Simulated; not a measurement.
# Cu₃N: crystal structure

Cu₃N (space group Pm3̄m, No. 221), with a = 3.827 Å. Cell and atoms were relaxed with PBE.

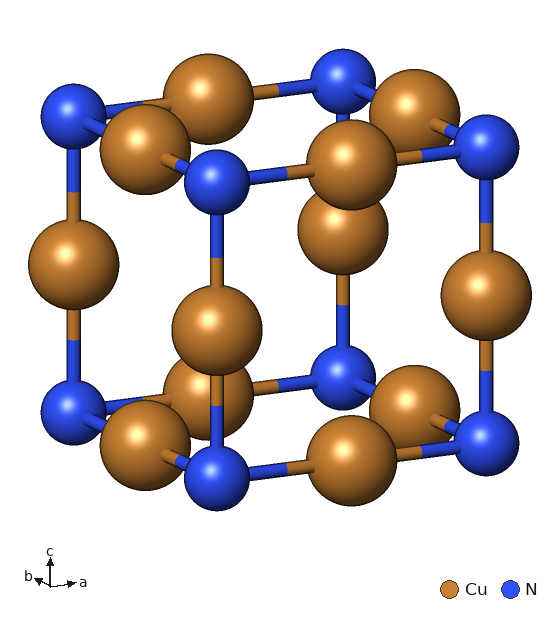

Around each Cu lie two N, in a straight line, 1.91 Å away. Each N is bound to six Cu. The bonds link all atoms into one three-dimensional net.

With 1 formula unit in a cell of 56.1 Å³ the density is 6.06 g/cm³.

Run time: 8.4 s on 2 threads of Arm Neoverse V2, shared host (cell relaxation, PBE, Cu3N, 4 atoms, k-mesh 10×10×10, cutoff 420 eV).
